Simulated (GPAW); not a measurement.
# Al₂Au: how losses change with momentum transfer

Al₂Au, cubic, space group Fm3̄m (No. 225), with a = 6.000 Å. GPAW computed the loss function with PBE in the random-phase approximation, with local fields, on 13 × 13 × 13 k-points and with Lorentzian lines of 0.30 eV full width. Each curve belongs to one momentum that the fast electron hands over, and is widened by a Gaussian of 0.8 eV, much as a spectrometer would do.

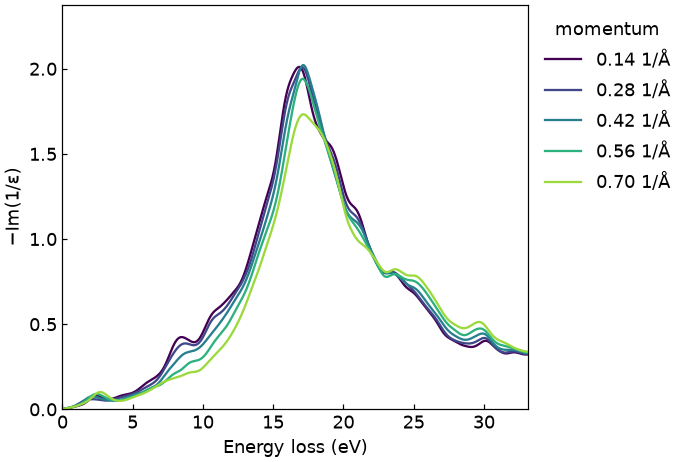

```
momentum (1/Å)  highest point (eV)  its height
          0.14                16.9        2.01
          0.28                17.1        2.01
          0.42                17.2        2.02
          0.56                17.1        1.94
          0.70                17.2        1.73
```

The highest point hardly moves, staying within 0.4 eV, while its height goes from 2.01 to 1.73. The momentum points along a body diagonal of the cube.

Measured cost of this study's runs, whether or not they are used above (GPAW, PBE, Al2Au, 3 atoms, cutoff 500 eV), all on 1 thread of Arm Neoverse V2, shared host:

| run | k-mesh | local-field cutoff | wall time |
| --- | --- | --- | --- |
| SCF | 7×7×7 | – | 9.7 s |
| states at fixed density | 13×13×13 | – | 2.9 min |
| loss spectrum | 13×13×13 | 50 eV | 3.8 min |

Each time is that of one step. Some steps read the files of earlier runs, which need not all be listed here.
